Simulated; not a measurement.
**Mn3PdN: parallel and opposed starts**

Does Mn3PdN prefer parallel or opposed moments?

Program: an electronic-structure code. Level of theory: PBEsol; plane-wave spin-polarised DFT, collinear, default PAW files, self-consistent single point. Results are calculated unless marked as measured.

In doubt: warnings of the run leave room for a lower electronic state (steps 2, 4), so energies may not be the lowest and differences between runs may mislead.

**1. The starting structure**

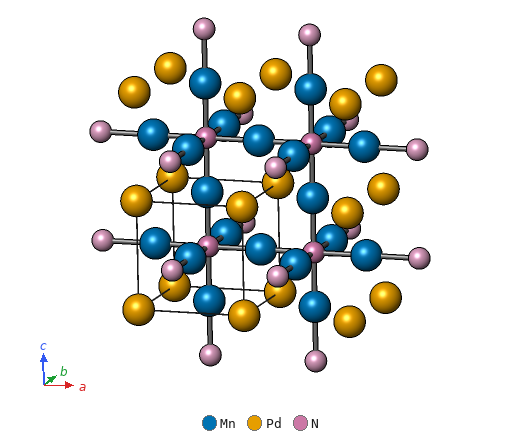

Start, viewed slightly off an axis; manganese blue, palladium orange, nitrogen pink. 2×1×2 cells are drawn. Some periodic images of atoms are drawn too.

As a file:

```cif
data_structure
_symmetry_space_group_name_H-M 'P 1'
_symmetry_Int_Tables_number 1
_cell_length_a 3.9790
_cell_length_b 3.9790
_cell_length_c 3.9790
_cell_angle_alpha 90.000
_cell_angle_beta 90.000
_cell_angle_gamma 90.000
_cell_volume 63.00
loop_
_atom_site_label
_atom_site_type_symbol
_atom_site_fract_x
_atom_site_fract_y
_atom_site_fract_z
_atom_site_occupancy
Mn1 Mn 0.00000 0.50000 0.50000 1
Mn2 Mn 0.50000 0.00000 0.50000 1
Mn3 Mn 0.50000 0.50000 0.00000 1
Pd4 Pd 0.00000 0.00000 0.00000 1
N5 N 0.50000 0.50000 0.50000 1
```

**2. Start 1: ferro +++**

The first start has every moment pointing the same way.

input.yaml reads:

```yaml
crystal:
  lattice:
    - [3.979, 0.0, 0.0]
    - [0.0, 3.979, 0.0]
    - [0.0, 0.0, 3.979]
  atoms:
    - { symbol: Mn, position: [0.0, 0.5, 0.5], spin: 3.5 }
    - { symbol: Mn, position: [0.5, 0.0, 0.5], spin: 3.5 }
    - { symbol: Mn, position: [0.5, 0.5, 0.0], spin: 3.5 }
    - { symbol: Pd, position: [0.0, 0.0, 0.0] }
    - { symbol: "N", position: [0.5, 0.5, 0.5] }
magnetization:
  spin_polarized: true
kpoints:
  mp_grid: { grid: [8, 8, 8] }
hamiltonian:
  xc: pbesol
scf:
  occupations: { method: fermi_dirac, width: 0.15 }
checkpoint:
  write: ground.run
  compress: false
  write_wavefunctions: false
  write_every: 100000
output:
  write_density: true
  write_potential: true
  elf: true
  volumetric_format: npy
```

The run is started by

```
$ dft run input.yaml --threads 4 --pin off --max-ram 8192MiB --backend cpu --events-out ev --progress --plain --runs-dir out
```

Numbers of over 12 decimals in the logs are rounded to 6 here.

The program printed:

```text
band count auto-derived: 49 (N_el = 68.0; filled up to band 34; 48 by the electrons, moments and atoms)
Engine: dft, aarch64-unknown-linux-gnu
Pseudopotentials: kind: paw
Pseudopotential: Mn, paw, valence charge 15, recommended cutoff 420 eV (normal), Mn.paw
Pseudopotential: Pd, paw, valence charge 18, recommended cutoff 420 eV (normal), Pd.paw
Pseudopotential: N, paw, valence charge 5, recommended cutoff 420 eV (normal), N.paw
Functional definition: PBEsol
  exchange = pbesol_x
  correlation = pbesol_c
Crystal: 5 atoms, lattice volume = 62.997 Å³
Basis set: ecut = 420 eV, 1237 PW (Γ)
Bands: 49, of which v1, the nominal top of the filled ones, is band 34 counted from 1 (33 counted from 0)
Symmetry: 48 space group operations
Space group: Pm-3m (ITA 221), of the structure as read, at distance tolerance 4.0e-5 Å
Magnetic group: BNS 221.92 (UNI 1594), of the structure as read, at distance tolerance 4.0e-5 Å
k-points: 35 of 512
Non-local potential: Mn, projectors of the file, l = 0: 3, l = 1: 2, l = 2: 3, l = 3: 1
Non-local potential: Pd, projectors of the file, l = 0: 2, l = 1: 2, l = 2: 2, l = 3: 1
Non-local potential: N, projectors of the file, l = 0: 2, l = 1: 2, l = 2: 1
PAW form: soft (Blöchl's): semilocal exchange-correlation on the pseudo side does not see the compensation charge
PAW frozen core: Mn, regenerated for the run's functional, and the local potential with it (the file was generated under x = pbe(κ = 0.804, μ = 0.219515), c = pbe(β = 0.066725))
PAW frozen core: Pd, regenerated for the run's functional, and the local potential with it (the file was generated under x = pbe(κ = 0.804, μ = 0.219515), c = pbe(β = 0.066725))
PAW frozen core: N, regenerated for the run's functional, and the local potential with it (the file was generated under x = pbe(κ = 0.804, μ = 0.219515), c = pbe(β = 0.066725))
PAW one-centre angular grid: Mn, 590 points (default); XC on 64 Gauss nodes
PAW one-centre angular grid: Pd, 590 points (default); XC on 64 Gauss nodes
PAW one-centre angular grid: N, 110 points (default); XC on 64 Gauss nodes
Initial density: superposition of atomic densities (chi_scale 0.1, normalization cell, long waves kept (reshape's long-wave potential 0.01 eV rms))
Starting moments: Σ|m| = 10.5 μB on 3 of 5 sites
Initial wavefunctions: pseudopotential atomic-orbital guess
Functional: x = pbesol(κ = 0.804, μ = 0.123457), c = pbesol(β = 0.046)
SCF iter   1: F=—  HF=-18896.437263 eV  |F-HF|=—  |Δ(HF+E_count)|=         —  Δρ=1.67e-1 (↑1.46e-1 ↓1.67e-1)  dr2=9.98e1  dr2_m=1.14e0  M=7.849 μB ∫|m|=8.160 μB  β_m=0.30  ethr=3.10e-3  ⟨swp⟩=6.0  Hψ=11279  notcnv=0  defer=31
Mixer restart at iter 1: flushing history
preconditioner: auto → Kerker (q_TF=auto, 2.763 Å⁻¹)  [metal: Δε(μ)=0.006 eV  Ē_g=8.472 eV  σ=0.150 eV  W_gap=0.01  n_scr=26 (ndim 8)  ℏωp=28.1 eV  f_vac=0.000  D(μ)=6.41/eV (n_scr^D=80)]
spin=Collinear: Kerker preconditioning applied to the charge; magnetization (m = ρ↑ − ρ↓) channel mixes plain (no charge-response kernel on spin).
SCF iter   2: F=—  HF=-18892.264058 eV  |F-HF|=—  |Δ(HF+E_count)|=    4.17e0  Δρ=3.34e-2 (↑3.34e-2 ↓3.00e-2)  dr2=9.93e-1  dr2_m=2.43e-1  M=9.255 μB ∫|m|=9.579 μB  β_m=0.31  ethr=3.10e-3  ⟨swp⟩=3.4  Hψ=8124  notcnv=0  defer=103
SCF iter   3: F=—  HF=-18892.126873 eV  |F-HF|=—  |Δ(HF+E_count)|=   1.37e-1  Δρ=2.37e-2 (↑2.37e-2 ↓2.18e-2)  dr2=4.89e-1  dr2_m=1.62e-1  M=9.588 μB ∫|m|=9.944 μB  β_m=0.48  ethr=1.46e-3  ⟨swp⟩=2.0  Hψ=4642  notcnv=0  defer=162
SCF iter   4: F=—  HF=-18892.364417 eV  |F-HF|=—  |Δ(HF+E_count)|=   2.38e-1  Δρ=1.22e-2 (↑1.22e-2 ↓9.72e-3)  dr2=1.54e-1  dr2_m=4.19e-2  M=9.739 μB ∫|m|=10.139 μB  β_m=0.65  ethr=7.19e-4  ⟨swp⟩=2.1  Hψ=4978  notcnv=0  defer=164
SCF iter   5: F=—  HF=-18892.416588 eV  |F-HF|=—  |Δ(HF+E_count)|=         —  Δρ=2.17e-3 (↑1.93e-3 ↓2.17e-3)  dr2=2.45e-2  dr2_m=2.40e-4  M=9.757 μB ∫|m|=10.207 μB  β_m=0.65  ethr=2.27e-4  ⟨swp⟩=2.0  Hψ=6563  notcnv=0  defer=166
Mixer restart at iter 5: flushing history
SCF iter   6: F=—  HF=-18892.411659 eV  |F-HF|=—  |Δ(HF+E_count)|=   4.93e-3  Δρ=2.66e-3 (↑2.66e-3 ↓1.28e-3)  dr2=4.17e-3  dr2_m=1.00e-3  M=9.706 μB ∫|m|=10.170 μB  β_m=0.66  ethr=3.60e-5  ⟨swp⟩=1.3  Hψ=3700  notcnv=0  defer=166
SCF iter   7: F=—  HF=-18892.413260 eV  |F-HF|=—  |Δ(HF+E_count)|=   1.60e-3  Δρ=6.71e-4 (↑6.71e-4 ↓6.04e-4)  dr2=8.79e-4  dr2_m=2.71e-5  M=9.716 μB ∫|m|=10.184 μB  β_m=0.74  ethr=6.13e-6  ⟨swp⟩=2.5  Hψ=5863  notcnv=0  defer=166
SCF iter   8: F=—  HF=-18892.414209 eV  |F-HF|=—  |Δ(HF+E_count)|=   9.49e-4  Δρ=7.11e-4 (↑7.11e-4 ↓3.84e-4)  dr2=4.98e-4  dr2_m=4.45e-5  M=9.700 μB ∫|m|=10.174 μB  β_m=0.79  ethr=1.29e-6  ⟨swp⟩=2.0  Hψ=5487  notcnv=0  defer=166
SCF iter   9: F=—  HF=-18892.414295 eV  |F-HF|=—  |Δ(HF+E_count)|=   8.51e-5  Δρ=1.91e-4 (↑1.46e-4 ↓1.91e-4)  dr2=8.42e-5  dr2_m=1.21e-6  M=9.706 μB ∫|m|=10.180 μB  β_m=0.79  ethr=7.33e-7  ⟨swp⟩=1.8  Hψ=4024  notcnv=0  defer=166
SCF iter  10: F=—  HF=-18892.414296 eV  |F-HF|=—  |Δ(HF+E_count)|=   9.68e-7  Δρ=6.87e-5 (↑6.87e-5 ↓3.19e-5)  dr2=4.80e-6  dr2_m=5.82e-7  M=9.708 μB ∫|m|=10.182 μB  β_m=0.88  ethr=1.24e-7  ⟨swp⟩=2.0  Hψ=4369  notcnv=0  defer=166
SCF iter  11: F=—  HF=-18892.414295 eV  |F-HF|=—  |Δ(HF+E_count)|=   1.23e-7  Δρ=1.49e-5 (↑1.49e-5 ↓1.38e-5)  dr2=4.98e-7  dr2_m=2.50e-8  M=9.707 μB ∫|m|=10.182 μB  β_m=0.94  ethr=7.07e-9  ⟨swp⟩=2.1  Hψ=4170  notcnv=0  defer=166
SCF iter  12: F=—  HF=-18892.414295 eV  |F-HF|=—  |Δ(HF+E_count)|=   2.30e-8  Δρ=2.80e-6 (↑2.80e-6 ↓2.53e-6)  dr2=1.47e-8  dr2_m=9.30e-11  M=9.707 μB ∫|m|=10.182 μB  β_m=0.97  ethr=7.33e-10  ⟨swp⟩=1.9  Hψ=4039  notcnv=0  defer=166
SCF iter  13: F=-18892.414295 eV  HF=-18892.414295 eV  |F-HF|=1.66e-9  |Δ(HF+E_count)|=   2.47e-9  Δρ=1.28e-6 (↑1.28e-6 ↓6.10e-7)  dr2=2.13e-9  dr2_m=2.03e-10  M=9.707 μB ∫|m|=10.182 μB  ethr=2.16e-11  ⟨swp⟩=7.9  Hψ=11477  notcnv=0
SCF 1 converged in 13 iterations: F = -18892.414295 eV  dr2 = 2.13e-9
  greatest PAW one-centre occupation: 1.002 electrons in one spin orbital (limit 2), on the Mn atom at site 2 (counted from 0), in its partial waves of l = 1
WARN: an SCF from ferrimagnetic starting moments (-3.50, 3.50, 3.50, 0.00, 0.00 Bohr magnetons, atom by atom) was not made, by what the run has read of turns of its moments that order reads lower: the deck asks for what bars it, or types moments that do (magnetization.spin_polarized, in the input reference, names some of the keys), or the run goes by scf.lower_state_search: light, the default, which as a rule tries one only behind a close that has lost an order of both signs, or on which an open d or half-filled 4f shell of a PAW file has lost a moment that was set nearer to Hund's than to what is left; [rest of the remark cut]
SCF converged after 13 iterations
Magnetization: 9.7069 μB (38.8535 up, 29.1465 down)
Absolute magnetization: 10.1825 μB (∫|ρ↑−ρ↓|, with the PAW one-centre terms)
Spin contamination: 0.1870 ħ² per cell (⟨S²⟩ above its minimum at these occupations)
Per-site moments (μB) at R_I (Å): [(2.757332, 0.820669), (2.757332, 0.820669), (2.757332, 0.820669), (0.374211, 1.160601), (-0.098848, 0.820669)]
Free energy (F): -18892.414295 eV
Harris-Foulkes:  -18892.414295 eV  (|F-HF|=1.66e-9)
Internal energy: -18892.099697 eV  (E = F + TS)
E sigma→0 (E₀):  -18892.256996 eV
Entropy (-TS):   -0.314599 eV (-62.920 meV/atom)
Fermi energy:    15.914918 eV
--- Per-component energies (eV) ---
  E_band       = -845.865547
  E_kinetic    = 1549.725516
  E_local      = -7633.660260  (includes V_loc(G=0)·N_el)
  E_nonlocal   = 1002.880850
  E_hartree    = 3100.770703
  E_xc         = -562.647374
  E_vxc        = -718.279681  (∫ρ·V_xc dr)
  E_paw        = -7623.006722  (= ΣΔE_a)
  E_vpaw       = -1248.072027  (= ΣTr[D̂ρ^β])
  E_aug_tail   = 0.000289  (compensation charges beyond the density's cutoff)
  E_ewald      = -8727.002273
  E_core_change = 0.839574  (= ΣΔE_core)
  E_smearing   = -0.314599  (= −TS)
  E_closure    = 0.000000  (closes the sum)
  Σ components = -18892.414295   (vs F -18892.414295, Δ=0.00e0)
--- Band table (eV; the first three rows and the last of 70) ---
  k-point 0 ↑: bands = [... 30 lower, 14.3475, 15.0926, 15.0926, 15.1698, 15.3239, 15.3239, 15.3239, 15.5981, ... 11 higher]
  k-point 1 ↑: bands = [... 30 lower, 14.3881, 15.0368, 15.1168, 15.1305, 15.3241, 15.3317, 15.3317, 15.4063, ... 11 higher]
  k-point 2 ↑: bands = [... 30 lower, 14.4452, 14.8399, 14.9694, 14.9694, 14.9804, 15.0194, 15.3244, 15.3584, ... 11 higher]
  k-point 34 ↓: bands = [... 30 lower, 16.5064, 16.5064, 17.1992, 17.1992, 17.1992, 18.0489, 18.0489, 18.5198, ... 11 higher]
```

Elapsed: 7 s, on 4 threads of Arm Neoverse V1, shared host; peak memory 0.53 GiB; 25 s of CPU time.

Site moment by atom:

| atom | site moment (μB) |
| --- | --- |
| Mn1 | 2.76 |
| Mn2 | 2.76 |
| Mn3 | 2.76 |
| Pd4 | 0.37 |
| N5 | -0.10 |

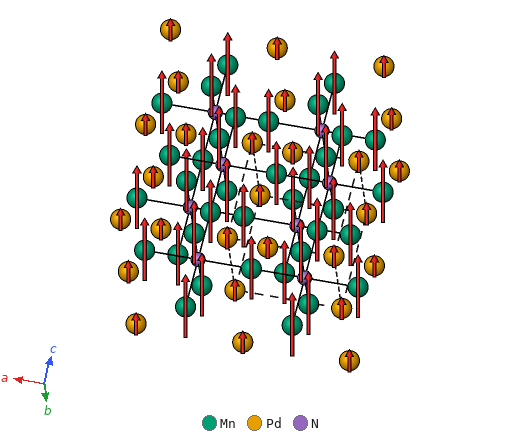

Site moment as arrows, the longest 2.76 μB. Up and down stand for the sign. Arrows give size and sign along the axis of quantisation, drawn up and down the page. Each arrow also spans its atom, so small moments look longer than they are. 2×2×2 cells are drawn. Some periodic images of atoms are drawn too.

The run ends ferromagnetic, with moments up to 2.76 μB.

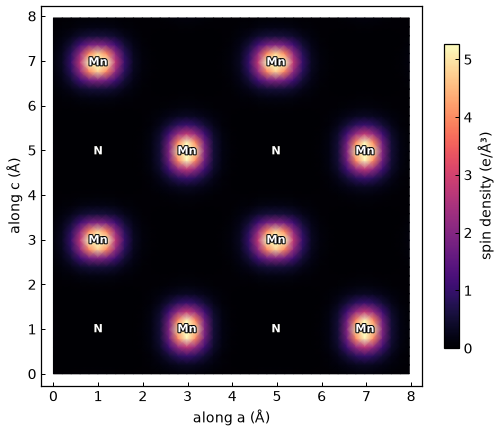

Spin density in the ac plane at fractional y = 0.500, with atoms of Mn and N within 0.2 Å of it. The map starts off the cell's origin, so that atoms lie inside it.

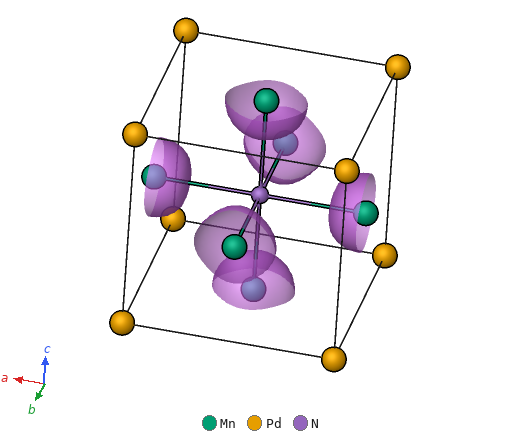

Surface of spin density = 0.42 e/Å³, which holds about 70 % of the integral of its size.

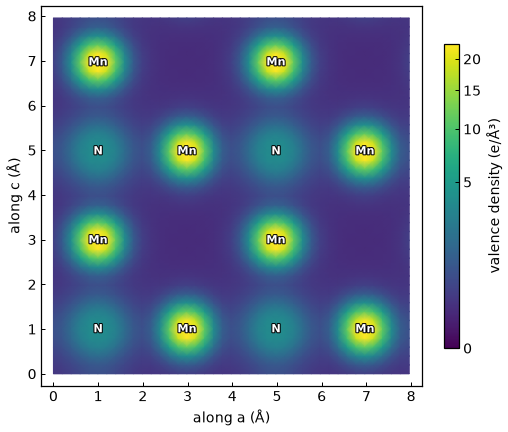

Valence density in the ac plane at fractional y = 0.500, with atoms of Mn and N within 0.2 Å of it. It is the smooth field of the valence electrons, not physical close to the nuclei. The map starts off the cell's origin, so that atoms lie inside it. The colour scale is stretched toward low values.

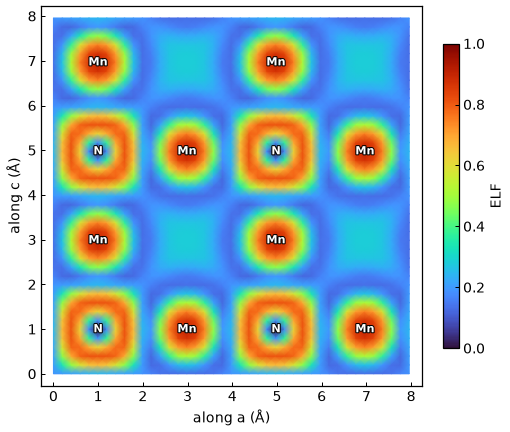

ELF in the ac plane at fractional y = 0.500, with atoms of Mn and N within 0.2 Å of it. It is the smooth field of the valence electrons, not physical close to the nuclei. The map starts off the cell's origin, so that atoms lie inside it.

**3. Run 2 (ferri ++−)**

Now an order with opposed moments, at the same cutoff and smearing.

input.yaml, the sections that differ from step 2:

```yaml
crystal:
  lattice:
    - [3.979, 0.0, 0.0]
    - [0.0, 3.979, 0.0]
    - [0.0, 0.0, 3.979]
  atoms:
    - { symbol: Mn, position: [0.0, 0.5, 0.5], spin: 3.5 }
    - { symbol: Mn, position: [0.5, 0.0, 0.5], spin: 3.5 }
    - { symbol: Mn, position: [0.5, 0.5, 0.0], spin: -3.5 }
    - { symbol: Pd, position: [0.0, 0.0, 0.0] }
    - { symbol: "N", position: [0.5, 0.5, 0.5] }
# magnetization, kpoints, hamiltonian, scf, checkpoint: as in step 2
# output: removed
```

The program printed:

```text
[...]
Crystal: 5 atoms, lattice volume = 62.997 Å³
Basis set: ecut = 420 eV, 1237 PW (Γ)
Bands: 49, of which v1, the nominal top of the filled ones, is band 34 counted from 1 (33 counted from 0)
Symmetry: 16 space group operations
[...]
k-points: 75 of 512
[...]
Starting moments: Σ|m| = 10.5 μB on 3 of 5 sites
[...]
SCF iter   1: F=—  HF=-18897.171995 eV  |F-HF|=—  |Δ(HF+E_count)|=         —  Δρ=1.59e-1 (↑1.49e-1 ↓1.59e-1)  dr2=9.51e1  dr2_m=1.18e0  M=2.523 μB ∫|m|=8.456 μB  β_m=0.30  ethr=3.10e-3  ⟨swp⟩=5.4  Hψ=23683  notcnv=0  defer=124
[...]
SCF iter  14: F=-18892.752408 eV  HF=-18892.752408 eV  |F-HF|=1.73e-8  |Δ(HF+E_count)|=  8.37e-10  Δρ=2.66e-6 (↑2.66e-6 ↓2.43e-6)  dr2=1.85e-8  dr2_m=5.92e-11  M=3.163 μB ∫|m|=10.096 μB  ethr=3.16e-11  ⟨swp⟩=1.0  Hψ=17447  notcnv=0
SCF 1 converged in 14 iterations: F = -18892.752408 eV  dr2 = 1.85e-8
[...]
SCF converged after 14 iterations
Magnetization: 3.1628 μB (35.5814 up, 32.4186 down)
Absolute magnetization: 10.0992 μB (∫|ρ↑−ρ↓|, with the PAW one-centre terms)
[...]
Per-site moments (μB) at R_I (Å): [(2.755553, 0.820669), (2.755553, 0.820669), (-2.829886, 0.820669), (0.105759, 1.160601), (-0.013780, 0.820669)]
Free energy (F): -18892.752408 eV
[...]
Internal energy: -18892.471086 eV  (E = F + TS)
E sigma→0 (E₀):  -18892.611747 eV
Entropy (-TS):   -0.281322 eV (-56.264 meV/atom)
Fermi energy:    16.152370 eV
[...]
```

Run time: 11 s. Hardware: 4 threads; peak memory 0.67 GiB; 43 s of CPU time.

Site moment by atom:

| atom | site moment (μB) |
| --- | --- |
| Mn1 | 2.76 |
| Mn2 | 2.76 |
| Mn3 | -2.83 |
| Pd4 | 0.11 |
| N5 | -0.01 |

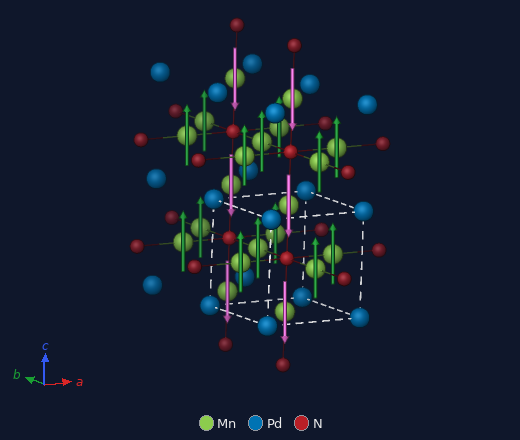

Site moment as arrows, the longest 2.83 μB. Up and down stand for the sign. Arrows give size and sign along the axis of quantisation, drawn up and down the page. The two directions have two colours. 1×2×2 cells are drawn. Some periodic images of atoms are drawn too.

The run ends ferrimagnetic, with moments up to 2.83 μB, 67.6 meV an atom below the first run in free energy.

**4. Order 3, typed as antiferro q=(0,1/2,1/2) +−+−+−**

Wavevectors q are in fractions of the reciprocal vectors of the first cell as typed.

This order needs a doubled cell of 10 atoms.

input.yaml, the sections that differ from step 3:

```yaml
crystal:
  lattice:
    - [3.979, 0.0, 0.0]
    - [0.0, 7.958, 0.0]
    - [0.0, 3.979, 3.979]
  atoms:
    - { symbol: Mn, position: [0.0, 0.0, 0.5], spin: 3.5 }
    - { symbol: Mn, position: [0.0, 0.5, 0.5], spin: -3.5 }
    - { symbol: Mn, position: [0.5, 0.75, 0.5], spin: 3.5 }
    - { symbol: Mn, position: [0.5, 0.25, 0.5], spin: -3.5 }
    - { symbol: Mn, position: [0.5, 0.25, 0.0], spin: 3.5 }
    - { symbol: Mn, position: [0.5, 0.75, 0.0], spin: -3.5 }
    - { symbol: Pd, position: [0.0, 0.0, 0.0] }
    - { symbol: Pd, position: [0.0, 0.5, 0.0] }
    - { symbol: "N", position: [0.5, 0.0, 0.5] }
    - { symbol: "N", position: [0.5, 0.5, 0.5] }
kpoints:
  mp_grid: { grid: [8, 4, 8] }
# magnetization, hamiltonian, scf, checkpoint: as in step 3
```

The program printed:

```text
[...]
Crystal: 10 atoms, lattice volume = 125.995 Å³
Basis set: ecut = 420 eV, 2465 PW (Γ)
Bands: 96, of which v1, the nominal top of the filled ones, is band 68 counted from 1 (67 counted from 0)
Symmetry: 4 space group operations
[...]
k-points: 65 of 256 (time reversal used)
[...]
Starting moments: Σ|m| = 21 μB on 6 of 10 sites
[...]
Per-site moments (μB) at R_I (Å): [(2.849209, 0.820669), (-2.849209, 0.820669), (2.685391, 0.820669), (-2.685391, 0.820669), (2.685391, 0.820669), (-2.685391, 0.820669), (-0.029672, 1.160601), (0.029672, 1.160601), (-0.021178, 0.820669), (0.021178, 0.820669)]
Free energy (F): -37785.313431 eV
[...]
Internal energy: -37784.648095 eV  (E = F + TS)
E sigma→0 (E₀):  -37784.980763 eV
Entropy (-TS):   -0.665336 eV (-66.534 meV/atom)
Fermi energy:    16.183664 eV
[...]
[key lines of the parts left out:]
SCF converged after 15 iterations
Magnetization: 0.0000 μB (68.0000 up, 68.0000 down)
```

Run time: 48 s. Hardware: 4 threads; peak memory 1.2 GiB.

Site moment by atom:

| atom | site moment (μB) |
| --- | --- |
| Mn1 | 2.85 |
| Mn2 | -2.85 |
| Mn3 | 2.69 |
| Mn4 | -2.69 |
| Mn5 | 2.69 |
| Mn6 | -2.69 |
| Pd7 | -0.03 |
| Pd8 | 0.03 |
| N9 | -0.02 |
| N10 | 0.02 |

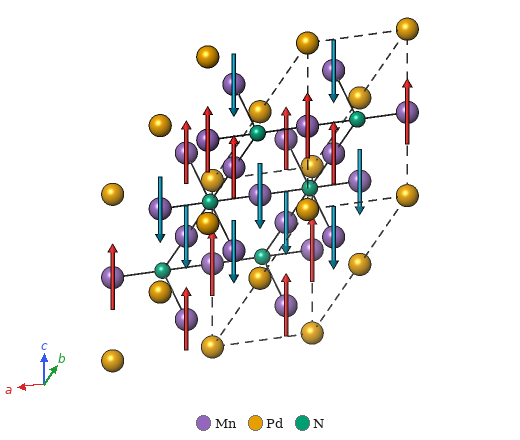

Site moment as arrows, the longest 2.85 μB. Up and down stand for the sign. Arrows give size and sign along the axis of quantisation, drawn up and down the page. The two directions have two colours. 2×1×1 cells are drawn. Some periodic images of atoms are drawn too.

The run ends antiferromagnetic, with moments up to 2.85 μB, 48.5 meV an atom below the first run in free energy.

(Continued in part 2 of 2.)

[Logs and program files are shortened in this print: banners, set-up blocks, solver, clock and traceback lines can be left out without a mark of their own.]

[Logs are printed without paths, hosts, clocks, repeated set-up lines and the standing remarks that a program may print on its own settings, such as how far it seeks lower states.]

[Hosts, paths, dates, database ids (printed as entryN), source tags and the programs' standing remarks are cut or masked in the printed files.]

[Where a cell is said to come from a database of computed structures, the database is the Materials Project.]
